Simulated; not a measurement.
# YCo2Si2: one candidate structure, part 2 of 3

Where does YCo2Si2 go from the start given, structure listed in a database for this formula (I4/mmm, No. 139)?

DFT PBE, scalar-relativistic, plane waves, PAW. The steps go on from the part before.

**3. The relaxation**

input.yaml reads:

```yaml
crystal:
  lattice:
    - [-1.9269277554, 1.9269277554, 4.8556813244]
    - [1.9269277554, -1.9269277554, 4.8556813244]
    - [1.9269277554, 1.9269277554, -4.8556813244]
  atoms:
    - { symbol: "Y", position: [0.0, 0.0, 0.0] }
    - { symbol: Co, position: [0.75, 0.25, 0.5] }
    - { symbol: Co, position: [0.25, 0.75, 0.5] }
    - { symbol: Si, position: [0.62950376, 0.62950376, 0.0] }
    - { symbol: Si, position: [0.37049624, 0.37049624, 0.0] }
basis:
  ecutwfc: 420
kpoints:
  mp_grid: { grid: [14, 14, 14] }
hamiltonian:
  xc: pbe
scf:
  occupations: { method: gaussian, width: 0.1 }
output:
  forces: true
  stress: true
  eigenvalues: true
  write_density: true
  write_potential: true
  elf: true
  volumetric_format: npy
relax:
  adjacent_minimum: "off"
  f_tol: 0.01
  max_steps: 80
  cell: { stress_tol: 0.05 }
```

The run is started by

```console
$ dft run input.yaml --threads 1 --pin off --max-ram 2560MiB --backend cpu --events-out ev --progress --plain --runs-dir out
```

The program printed:

```text
Warning: RAYON_NUM_THREADS=1 ignored (pool sized by the plan → 1); use --threads N
Engine: dft, aarch64-unknown-linux-gnu
Pseudopotentials: kind: paw
Pseudopotential: Y, paw, valence charge 11, recommended cutoff 420 eV (normal), Y.paw
Pseudopotential: Co, paw, valence charge 17, recommended cutoff 420 eV (normal), Co.paw
Pseudopotential: Si, paw, valence charge 4, recommended cutoff 420 eV (normal), Si.paw
Functional definition: PBE
  parameter kappa = 0.804
  parameter beta = 0.06672455060314922
  exchange = pbe_x(kappa = kappa, mu = beta*pi^2/3)
  correlation = pbe_c(beta = beta)
Crystal: 5 atoms, lattice volume = 72.118 Å³
Basis set: ecut = 420 eV, 1413 PW (Γ), exchange–correlation on 80×80×80 points (8 copies of the dense FFT grid, shifted against one another)
Bands: 32, of which v1, the nominal top of the filled ones, is band 27 counted from 1 (26 counted from 0)
Symmetry: 16 space group operations
Space group: I4/mmm (ITA 139), of the structure as read, at distance tolerance 4.2e-5 Å
k-points: 244 of 2744
Non-local potential: Y, projectors of the file, l = 0: 3, l = 1: 2, l = 2: 2, l = 3: 1
Non-local potential: Co, projectors of the file, l = 0: 3, l = 1: 2, l = 2: 3, l = 3: 1
Non-local potential: Si, projectors of the file, l = 0: 2, l = 1: 2, l = 2: 2
PAW form: soft (Blöchl's): semilocal exchange-correlation on the pseudo side does not see the compensation charge
PAW one-centre angular grid: Y, 590 points (default); XC on 64 Gauss nodes
PAW one-centre angular grid: Co, 590 points (default); XC on 64 Gauss nodes
PAW one-centre angular grid: Si, 110 points (default); XC on 64 Gauss nodes
Initial density: superposition of atomic densities (neutral atoms: chi_scale 0, normalization atom), corrected by the library's trained network
Initial wavefunctions: pseudopotential atomic-orbital guess
Functional: x = pbe(κ = 0.804, μ = 0.2195149727645171), c = pbe(β = 0.06672455060314922)
SCF iter   1: F=—  HF=-15376.747407 eV  |F-HF|=—  |Δ(HF+E_count)|=         —  Δρ=3.61e-3  dr2=8.56e-3  ethr=1.77e-3  ⟨swp⟩=5.6  Hψ=31434  notcnv=0
preconditioner: auto → Kerker (q_TF=auto, 2.592 Å⁻¹)  [metal: Δε(μ)=0.010 eV  Ē_g=8.825 eV  σ=0.100 eV  W_gap=0.06  n_scr=24 (ndim 8)  ℏωp=25.9 eV  f_vac=0.000  D(μ)=2.82/eV (n_scr^D=32)]
SCF iter   2: F=—  HF=-15376.746838 eV  |F-HF|=—  |Δ(HF+E_count)|=   5.69e-4  Δρ=1.68e-3  dr2=3.55e-3  ethr=1.61e-5  ⟨swp⟩=2.0  Hψ=10646  notcnv=0  defer=1
SCF iter   3: F=—  HF=-15376.746317 eV  |F-HF|=—  |Δ(HF+E_count)|=   5.21e-4  Δρ=4.92e-4  dr2=3.36e-4  ethr=6.69e-6  ⟨swp⟩=1.3  Hψ=7858  notcnv=0  defer=1
SCF iter   4: F=—  HF=-15376.746237 eV  |F-HF|=—  |Δ(HF+E_count)|=   7.92e-5  Δρ=1.98e-4  dr2=5.50e-5  ethr=6.34e-7  ⟨swp⟩=2.0  Hψ=10846  notcnv=0  defer=1
SCF iter   5: F=—  HF=-15376.746237 eV  |F-HF|=—  |Δ(HF+E_count)|=   4.59e-8  Δρ=9.95e-5  dr2=5.80e-6  ethr=1.04e-7  ⟨swp⟩=2.2  Hψ=10587  notcnv=0  defer=1
SCF iter   6: F=—  HF=-15376.746237 eV  |F-HF|=—  |Δ(HF+E_count)|=   3.80e-7  Δρ=2.29e-5  dr2=3.06e-7  ethr=1.09e-8  ⟨swp⟩=2.2  Hψ=9906  notcnv=0  defer=1
SCF iter   7: F=-15376.746237 eV  HF=-15376.746237 eV  |F-HF|=4.72e-9  |Δ(HF+E_count)|=   6.57e-9  Δρ=5.41e-6  dr2=1.37e-8  ethr=1.89e-10  ⟨swp⟩=10.1  Hψ=51091  notcnv=0
SCF 1 converged in 7 iterations: F = -15376.746237 eV  dr2 = 1.37e-8
relax step   1: F+E_penalty+E_count = -15376.74623704 eV  Δ(F+E_penalty+E_count) = +0.000e0 eV  max|allowed force component| = 2.476e-1 eV/Å  Δτ_max = 0.0000 Å  P = +2.995 GPa  Ω = 72.118 Å³  (7 SCF iters, dr2 threshold 1.00e-7 eV, accepted)
Crystal: 5 atoms, lattice volume = 73.197 Å³
Basis set: ecut = 420 eV, 1453 PW (Γ), exchange–correlation on 80×80×80 points (8 copies of the dense FFT grid, shifted against one another)
Initial density: handed on by an earlier stage of this run
Initial wavefunctions: those handed on with the density
iter 1 solved again at ethr=1.77e-5 eV; its pass at ethr=3.10e-3 eV (dr2=9.40e-3 eV) is discarded
SCF iter   1: F=—  HF=-15376.758500 eV  |F-HF|=—  |Δ(HF+E_count)|=         —  Δρ=4.28e-3  dr2=1.02e-2  ethr=1.77e-5  ⟨swp⟩=1.1  Hψ=37296  notcnv=0
preconditioner: auto → Kerker (q_TF=auto, 2.585 Å⁻¹)  [metal: Δε(μ)=0.007 eV  Ē_g=8.774 eV  σ=0.100 eV  W_gap=0.04  n_scr=24 (ndim 8)  ℏωp=25.7 eV  f_vac=0.000  D(μ)=2.87/eV (n_scr^D=32)]
SCF iter   2: F=—  HF=-15376.757643 eV  |F-HF|=—  |Δ(HF+E_count)|=   8.56e-4  Δρ=1.01e-3  dr2=7.00e-4  ethr=1.77e-5  ⟨swp⟩=1.1  Hψ=7824  notcnv=0
SCF iter   3: F=—  HF=-15376.757567 eV  |F-HF|=—  |Δ(HF+E_count)|=   7.66e-5  Δρ=2.45e-4  dr2=3.36e-5  ethr=1.32e-6  ⟨swp⟩=1.2  Hψ=7885  notcnv=0
SCF iter   4: F=—  HF=-15376.757583 eV  |F-HF|=—  |Δ(HF+E_count)|=   1.68e-5  Δρ=1.44e-4  dr2=1.14e-5  ethr=6.35e-8  ⟨swp⟩=2.0  Hψ=10884  notcnv=0
iter 5 did not close the SCF: its close was put off for the readings that it lacked (scf_convergence_deferred on its scf_iter line)
SCF iter   5: F=-15376.757583 eV  HF=-15376.757583 eV  |F-HF|=7.88e-8  |Δ(HF+E_count)|=   4.82e-7  Δρ=2.32e-5  dr2=3.87e-7  ethr=2.15e-8  ⟨swp⟩=1.0  Hψ=7815  notcnv=0
SCF iter   6: F=-15376.757583 eV  HF=-15376.757583 eV  |F-HF|=4.24e-8  |Δ(HF+E_count)|=   4.24e-9  Δρ=9.62e-6  dr2=6.60e-8  ethr=7.31e-10  ⟨swp⟩=6.1  Hψ=50758  notcnv=0
SCF 2 converged in 6 iterations: F = -15376.757583 eV  dr2 = 6.60e-8
relax step   2: F+E_penalty+E_count = -15376.75758292 eV  Δ(F+E_penalty+E_count) = -1.135e-2 eV  max|allowed force component| = 1.700e-1 eV/Å  Δτ_max = 0.0003 Å  P = +0.611 GPa  Ω = 73.197 Å³  energy of the carried Pulay correction = -4.294e-4 eV  (6 SCF iters, dr2 threshold 5.00e-7 eV, accepted)
Crystal: 5 atoms, lattice volume = 73.404 Å³
iter 1 solved again at ethr=3.66e-7 eV; its pass at ethr=3.10e-3 eV (dr2=1.94e-4 eV) is discarded
SCF iter   1: F=—  HF=-15376.759216 eV  |F-HF|=—  |Δ(HF+E_count)|=         —  Δρ=4.55e-4  dr2=2.05e-4  ethr=3.66e-7  ⟨swp⟩=2.0  Hψ=36698  notcnv=0
preconditioner: auto → Kerker (q_TF=auto, 2.584 Å⁻¹)  [metal: Δε(μ)=0.004 eV  Ē_g=8.755 eV  σ=0.100 eV  W_gap=0.02  n_scr=24 (ndim 8)  ℏωp=25.6 eV  f_vac=0.000  D(μ)=2.90/eV (n_scr^D=32)]
SCF iter   2: F=—  HF=-15376.759185 eV  |F-HF|=—  |Δ(HF+E_count)|=   3.06e-5  Δρ=2.49e-4  dr2=1.13e-4  ethr=3.66e-7  ⟨swp⟩=1.0  Hψ=7845  notcnv=0
SCF iter   3: F=—  HF=-15376.759164 eV  |F-HF|=—  |Δ(HF+E_count)|=   2.19e-5  Δρ=7.71e-5  dr2=1.19e-5  ethr=2.14e-7  ⟨swp⟩=2.0  Hψ=9208  notcnv=0
SCF iter   4: F=—  HF=-15376.759160 eV  |F-HF|=—  |Δ(HF+E_count)|=   3.33e-6  Δρ=2.26e-5  dr2=5.50e-7  ethr=2.25e-8  ⟨swp⟩=2.0  Hψ=11131  notcnv=0
iter 5 did not close the SCF: its close was put off for the readings that it lacked (scf_convergence_deferred on its scf_iter line)
SCF iter   5: F=-15376.759160 eV  HF=-15376.759160 eV  |F-HF|=1.16e-7  |Δ(HF+E_count)|=   7.38e-8  Δρ=1.86e-5  dr2=1.79e-7  ethr=1.04e-9  ⟨swp⟩=2.3  Hψ=11699  notcnv=0
SCF iter   6: F=-15376.759160 eV  HF=-15376.759160 eV  |F-HF|=1.90e-8  |Δ(HF+E_count)|=   1.57e-8  Δρ=8.73e-6  dr2=1.79e-8  ethr=3.37e-10  ⟨swp⟩=6.1  Hψ=49176  notcnv=0
SCF 3 converged in 6 iterations: F = -15376.759160 eV  dr2 = 1.79e-8
relax step   3: F+E_penalty+E_count = -15376.75916031 eV  Δ(F+E_penalty+E_count) = -1.577e-3 eV  max|allowed force component| = 6.975e-2 eV/Å  Δτ_max = 0.0052 Å  P = +0.048 GPa  Ω = 73.404 Å³  energy of the carried Pulay correction = -5.110e-4 eV  (6 SCF iters, dr2 threshold 5.00e-7 eV, accepted)
Crystal: 5 atoms, lattice volume = 73.396 Å³
iter 1 solved again at ethr=3.62e-7 eV; its pass at ethr=3.10e-3 eV (dr2=1.92e-4 eV) is discarded
SCF iter   1: F=—  HF=-15376.759565 eV  |F-HF|=—  |Δ(HF+E_count)|=         —  Δρ=3.96e-4  dr2=1.89e-4  ethr=3.62e-7  ⟨swp⟩=2.1  Hψ=36559  notcnv=0
preconditioner: auto → Kerker (q_TF=auto, 2.584 Å⁻¹)  [metal: Δε(μ)=0.002 eV  Ē_g=8.751 eV  σ=0.100 eV  W_gap=0.01  n_scr=24 (ndim 8)  ℏωp=25.6 eV  f_vac=0.000  D(μ)=2.93/eV (n_scr^D=32)]
SCF iter   2: F=—  HF=-15376.759554 eV  |F-HF|=—  |Δ(HF+E_count)|=   1.09e-5  Δρ=1.94e-4  dr2=6.25e-5  ethr=3.57e-7  ⟨swp⟩=1.0  Hψ=7808  notcnv=0
SCF iter   3: F=—  HF=-15376.759543 eV  |F-HF|=—  |Δ(HF+E_count)|=   1.14e-5  Δρ=8.01e-5  dr2=6.18e-6  ethr=1.18e-7  ⟨swp⟩=2.1  Hψ=9566  notcnv=0
iter 4 did not close the SCF: its close was put off for the readings that it lacked (scf_convergence_deferred on its scf_iter line)
SCF iter   4: F=-15376.759542 eV  HF=-15376.759542 eV  |F-HF|=1.19e-7  |Δ(HF+E_count)|=   8.12e-7  Δρ=2.42e-5  dr2=2.71e-7  ethr=1.17e-8  ⟨swp⟩=2.1  Hψ=9372  notcnv=0
iter 5 did not close the SCF: its close was put off for the readings that it lacked (scf_convergence_deferred on its scf_iter line)
SCF iter   5: F=-15376.759542 eV  HF=-15376.759542 eV  |F-HF|=2.50e-8  |Δ(HF+E_count)|=   4.22e-8  Δρ=1.33e-5  dr2=3.47e-8  ethr=5.11e-10  ⟨swp⟩=2.0  Hψ=14025  notcnv=0
SCF iter   6: F=-15376.759542 eV  HF=-15376.759542 eV  |F-HF|=7.00e-10  |Δ(HF+E_count)|=   7.28e-9  Δρ=2.48e-6  dr2=2.15e-9  ethr=6.55e-11  ⟨swp⟩=5.8  Hψ=47222  notcnv=0
SCF 4 converged in 6 iterations: F = -15376.759542 eV  dr2 = 2.15e-9
relax step   4: F+E_penalty+E_count = -15376.75954174 eV  Δ(F+E_penalty+E_count) = -3.814e-4 eV  max|allowed force component| = 4.326e-3 eV/Å  Δτ_max = 0.0039 Å  P = -0.032 GPa  Ω = 73.396 Å³  energy of the carried Pulay correction = -5.077e-4 eV  (6 SCF iters, dr2 threshold 3.04e-7 eV, accepted)
Crystal: 5 atoms, lattice volume = 73.376 Å³
iter 1 solved again at ethr=6.31e-9 eV; its pass at ethr=3.10e-3 eV (dr2=3.34e-6 eV) is discarded
SCF iter   1: F=—  HF=-15376.759551 eV  |F-HF|=—  |Δ(HF+E_count)|=         —  Δρ=7.48e-5  dr2=3.61e-6  ethr=6.31e-9  ⟨swp⟩=2.0  Hψ=36719  notcnv=0
preconditioner: auto → Kerker (q_TF=auto, 2.584 Å⁻¹)  [metal: Δε(μ)=0.001 eV  Ē_g=8.753 eV  σ=0.100 eV  W_gap=0.01  n_scr=24 (ndim 8)  ℏωp=25.6 eV  f_vac=0.000  D(μ)=2.93/eV (n_scr^D=32)]
SCF iter   2: F=—  HF=-15376.759556 eV  |F-HF|=—  |Δ(HF+E_count)|=   5.59e-6  Δρ=2.08e-5  dr2=4.37e-7  ethr=6.31e-9  ⟨swp⟩=1.0  Hψ=7809  notcnv=0
SCF iter   3: F=—  HF=-15376.759556 eV  |F-HF|=—  |Δ(HF+E_count)|=   7.96e-8  Δρ=1.13e-5  dr2=1.10e-7  ethr=8.24e-10  ⟨swp⟩=1.8  Hψ=10337  notcnv=0
iter 4 did not close the SCF: its close was put off for the readings that it lacked (scf_convergence_deferred on its scf_iter line)
SCF iter   4: F=-15376.759556 eV  HF=-15376.759556 eV  |F-HF|=4.90e-9  |Δ(HF+E_count)|=   1.27e-8  Δρ=3.95e-6  dr2=7.73e-9  ethr=2.08e-10  ⟨swp⟩=2.1  Hψ=9696  notcnv=0
iter 5 did not close the SCF: its close was put off for the readings that it lacked (scf_convergence_deferred on its scf_iter line)
SCF iter   5: F=-15376.759556 eV  HF=-15376.759556 eV  |F-HF|=1.06e-10  |Δ(HF+E_count)|=  8.69e-10  Δρ=7.29e-7  dr2=1.69e-10  ethr=1.46e-11  ⟨swp⟩=2.2  Hψ=10278  notcnv=0
SCF iter   6: F=-15376.759556 eV  HF=-15376.759556 eV  |F-HF|=7.28e-12  |Δ(HF+E_count)|=  3.27e-11  Δρ=1.81e-7  dr2=2.64e-11  ethr=1.00e-12  ⟨swp⟩=4.9  Hψ=38751  notcnv=0
SCF 5 converged in 6 iterations: F = -15376.759556 eV  dr2 = 2.64e-11
relax step   5: F+E_penalty+E_count = -15376.75955612 eV  Δ(F+E_penalty+E_count) = -1.438e-5 eV  max|allowed force component| = 5.065e-5 eV/Å  Δτ_max = 0.0003 Å  P = +0.000 GPa  Ω = 73.376 Å³  energy of the carried Pulay correction = -5.001e-4 eV  (6 SCF iters, accepted)
Initial wavefunctions: pseudopotential atomic-orbital guess (no wavefunctions were taken with the density)
iter 1 solved again at ethr=4.39e-7 eV; its pass at ethr=3.10e-3 eV (dr2=2.33e-4 eV) is discarded
SCF iter   1: F=—  HF=-15376.759790 eV  |F-HF|=—  |Δ(HF+E_count)|=         —  Δρ=3.53e-4  dr2=2.24e-6  ethr=4.39e-7  ⟨swp⟩=3.0  Hψ=50211  notcnv=0
preconditioner: auto → Kerker (q_TF=auto, 2.584 Å⁻¹)  [metal: Δε(μ)=0.002 eV  Ē_g=8.753 eV  σ=0.100 eV  W_gap=0.01  n_scr=24 (ndim 8)  ℏωp=25.6 eV  f_vac=0.000  D(μ)=2.93/eV (n_scr^D=32)]
SCF iter   2: F=—  HF=-15376.760013 eV  |F-HF|=—  |Δ(HF+E_count)|=   2.23e-4  Δρ=1.82e-4  dr2=1.01e-6  ethr=4.23e-9  ⟨swp⟩=2.0  Hψ=10608  notcnv=0
SCF iter   3: F=—  HF=-15376.760088 eV  |F-HF|=—  |Δ(HF+E_count)|=   7.48e-5  Δρ=1.35e-5  dr2=6.30e-8  ethr=1.90e-9  ⟨swp⟩=1.1  Hψ=8325  notcnv=0
SCF iter   4: F=—  HF=-15376.760088 eV  |F-HF|=—  |Δ(HF+E_count)|=   7.37e-9  Δρ=3.09e-6  dr2=1.38e-9  ethr=1.19e-10  ⟨swp⟩=2.0  Hψ=10111  notcnv=0
SCF iter   5: F=—  HF=-15376.760088 eV  |F-HF|=—  |Δ(HF+E_count)|=   7.52e-9  Δρ=1.75e-6  dr2=8.93e-10  ethr=2.61e-12  ⟨swp⟩=2.0  Hψ=14300  notcnv=0
SCF iter   6: F=—  HF=-15376.760088 eV  |F-HF|=—  |Δ(HF+E_count)|=   4.51e-9  Δρ=3.07e-7  dr2=5.34e-11  ethr=1.68e-12  ⟨swp⟩=1.0  Hψ=7810  notcnv=0
SCF iter   7: F=-15376.760088 eV  HF=-15376.760088 eV  |F-HF|=5.46e-12  |Δ(HF+E_count)|=  9.09e-12  Δρ=6.99e-8  dr2=2.38e-12  ethr=1.00e-12  ⟨swp⟩=5.1  Hψ=32015  notcnv=0
SCF 6 converged in 7 iterations: F = -15376.760088 eV  dr2 = 2.38e-12
relax step   6: F+E_penalty+E_count = -15376.76008824 eV  Δ(F+E_penalty+E_count) = -5.321e-4 eV  max|allowed force component| = 6.945e-5 eV/Å  Δτ_max = 0.0000 Å  P = +0.013 GPa  Ω = 73.376 Å³  stress off target by 1.47e-2 GPa  SCF on the basis re-selected at this cell (its energy is not comparable with the rows above)  (7 SCF iters)
basis re-selected at this cell: Δ(F+E_penalty+E_count) = -5.321e-4 eV, ΔP = +0.013 GPa vs the last step (what re-selecting the basis moved, of the pressure what is left beyond the Pulay correction that the steps carried, after the strain that the cell walked since its last selection, with what the two solves' SCF thresholds leave and, on support functions, any second-order correction that the steps lacked; it is no measure of the basis error at this ecutwfc). This SCF's stress stands 1.47e-2 GPa from its target on what of the cell is left free (relax.cell.stress_tol is 5.00e-2 GPa) and its largest allowed force component is 6.95e-5 eV/Å (relax.f_tol is 1.00e-2 eV/Å): within both
SCF converged after 7 iterations
Free energy (F): -15376.760088 eV
Harris-Foulkes:  -15376.760088 eV  (|F-HF|=5.46e-12)
Internal energy: -15376.745445 eV  (E = F + TS)
E sigma→0 (E₀):  -15376.752767 eV
Entropy (-TS):   -0.014643 eV (-2.929 meV/atom)
Fermi energy:    13.752406 eV
--- Per-component energies (eV) ---
  E_band       = -658.737865
  E_kinetic    = 1306.463947
  E_local      = -8647.820120  (includes V_loc(G=0)·N_el)
  E_nonlocal   = 1008.529361
  E_hartree    = 3711.662463
  E_xc         = -607.685078
  E_vxc        = -710.997391  (∫ρ·V_xc dr)
  E_paw        = -6882.339488  (= ΣΔE_a)
  E_vpaw       = -1038.238582  (= ΣTr[D̂ρ^β])
  E_aug_tail   = 0.000162  (compensation charges beyond the density's cutoff)
  E_ewald      = -5265.556694
  E_smearing   = -0.014643  (= −TS)
  E_closure    = 0.000000  (closes the sum)
  Σ components = -15376.760088   (vs F -15376.760088, Δ=0.00e0)
--- Forces (eV/Å), atoms counted from 1 ---
  atom   1  Y     -0.00000000     0.00000000     0.00000000
  atom   2  Co     0.00000000     0.00000000     0.00000000
  atom   3  Co     0.00000000     0.00000000     0.00000000
  atom   4  Si     0.00000000     0.00000000     0.00006945
  atom   5  Si    -0.00000000    -0.00000000    -0.00006945
  max |Σ_I F_I| component: 6.94e-18 eV/Å
--- Stress (GPa, compression-positive) ---
        0.012113       0.000000      -0.000000
        0.000000       0.012113      -0.000000
       -0.000000       0.000000       0.014689
  P = ⅓ Tr σ = 0.0130 GPa (0.130 kbar)
--- Band table (eV; the first three rows and the last of 244) ---
  k-point 0: bands = ["-81.0996", "-81.0892", "-44.4750", "-44.4750", "-44.4166", "-44.4166", "-44.2987", "-44.2864", "-28.3034", "-8.3544", "-8.3233", "-8.3233", "2.7470", "7.0279", "8.0131", "10.5574", "10.5574", "10.8434", "11.0618", "11.7601", "11.7601", "12.4511", "12.5940", "12.8762", "12.9722", "12.9722", "13.2581", "13.6134", "16.0887", "16.0887", "16.8851", "18.2207"]
  k-point 1: bands = ["-81.0993", "-81.0894", "-44.4753", "-44.4718", "-44.4198", "-44.4163", "-44.2984", "-44.2867", "-28.3025", "-8.3523", "-8.3337", "-8.3310", "2.8509", "7.0062", "8.1048", "10.3868", "10.5691", "10.9160", "11.0497", "11.4753", "11.8637", "12.4294", "12.5966", "12.8279", "12.8794", "12.9355", "13.2367", "13.7488", "15.3079", "16.2938", "17.4087", "18.5433"]
  k-point 2: bands = ["-81.0985", "-81.0901", "-44.4762", "-44.4630", "-44.4289", "-44.4155", "-44.2975", "-44.2875", "-28.2998", "-8.3614", "-8.3524", "-8.3464", "3.1469", "6.9575", "8.3418", "10.0291", "10.6068", "10.8164", "11.0312", "11.0662", "12.0532", "12.3923", "12.5600", "12.7099", "12.7379", "12.8385", "13.1890", "13.9186", "14.4863", "16.8382", "17.7945", "17.9952"]
  k-point 243: bands = ["-81.0995", "-81.0892", "-44.4750", "-44.4750", "-44.4166", "-44.4166", "-44.2987", "-44.2864", "-28.3029", "-8.3761", "-8.3231", "-8.3231", "4.2177", "4.2219", "9.1878", "10.4870", "10.4870", "10.8861", "11.2251", "11.4152", "11.5526", "11.5526", "12.9541", "13.4194", "13.4194", "13.6133", "13.8069", "14.6814", "16.6932", "16.8747", "16.8747", "17.6728"]
--- Relaxed structure (5 steps of the walk, 5 accepted, 1 SCFs on fresh bases) ---
  F+E_penalty+E_count = -15376.76008824 eV   max|allowed force component| = 6.945e-5 eV/Å   (the final SCF, on the basis selected at the relaxed cell)
  cell:  # Å, volume = 73.3765 Å³
    - [-1.9379386887172727, 1.9379386887172727, 4.884464137110904]
    - [1.9379386887172727, -1.9379386887172727, 4.884464137110904]
    - [1.9379386887172727, 1.9379386887172727, -4.884464137110904]
  atoms:
    - { symbol: Y, position: [5.247204120537642e-20, 5.2472041205376543e-20, 1.0799092564670034e-34] }
    - { symbol: Co, position: [0.75, 0.24999999999999997, 0.49999999999999994] }
    - { symbol: Co, position: [0.24999999999999997, 0.75, 0.49999999999999994] }
    - { symbol: Si, position: [0.6285595728066493, 0.6285595728066493, -6.44840362465256e-35] }
    - { symbol: Si, position: [0.37144042719335074, 0.37144042719335074, -1.1712281986718136e-34] }
```

It took 3.8 min on 1 thread of Arm Neoverse V2, shared host; peak memory 0.71 GiB.

Step by step:

| step | E - E(step 1) (eV/cell) | largest force component (eV/Å) | pressure (GPa) | volume (Å³) |
| --- | --- | --- | --- | --- |
| 1 | 0.0000 | 0.2476 | 2.99 | 72.12 |
| 2 | -0.0113 | 0.1700 | 0.61 | 73.20 |
| 3 | -0.0129 | 0.0698 | 0.05 | 73.40 |
| 4 | -0.0133 | 0.0043 | -0.03 | 73.40 |
| 5 | -0.0133 | 0.0001 | 0.00 | 73.38 |
| 6 | -0.0139 | 0.0001 | 0.01 | 73.38 |

Step 1 is the start. Step 6 repeats the geometry before it on a plane-wave basis chosen anew for that cell, so its energy need not be comparable with the rows above.

Lengths and angles in the start's conventional setting:

|  | before | after | change |
| --- | --- | --- | --- |
| a (Å) | 3.854 | 3.876 | +0.6 % |
| b (Å) | 3.854 | 3.876 | +0.6 % |
| c (Å) | 9.711 | 9.769 | +0.6 % |
| volume (Å³/atom) | 14.42 | 14.68 | +1.7 % |
| shortest distance (Å) | 2.254 | 2.272 | +0.8 % |
| space group (0.01 Å) | I4/mmm | I4/mmm | same |

The run keeps the 16 symmetry operations of the start, so it could not have lowered the symmetry.

Axes a, b and c in the maps are those of this run's conventional cell (a, b, c = 3.876, 3.876, 9.769 Å).

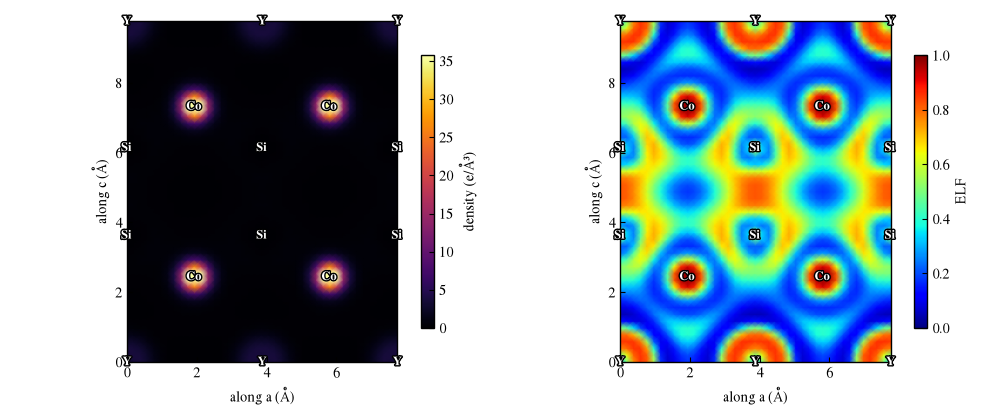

Density (left) and ELF (right) in a lattice plane of the grid's cell (edges 3.88 and 9.77 Å, at 0.000 of the third edge), which holds Y and Co and Si. Only atoms in the plane are labelled; the density scale stops at 35.74 e/Å³. Both are smooth fields of the valence electrons: close to the nuclei they are not physical.

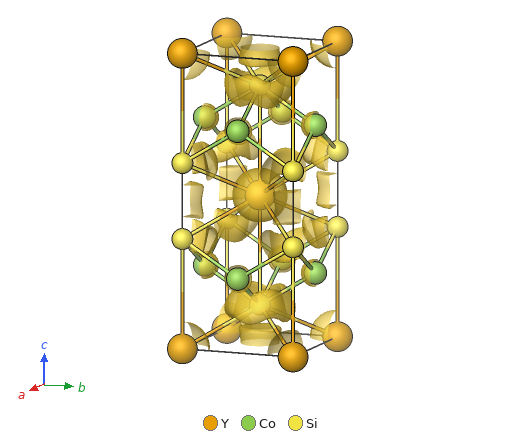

Surface of ELF = 0.67, drawn in one cell.

Maxima of ELF outside the ion cores: 0.82 on the Si–Si line, 1.1 Å from Si; 0.73 beside Si, off the lines to its neighbours, 1.0 Å from Si.

[end of part 2 of 3]
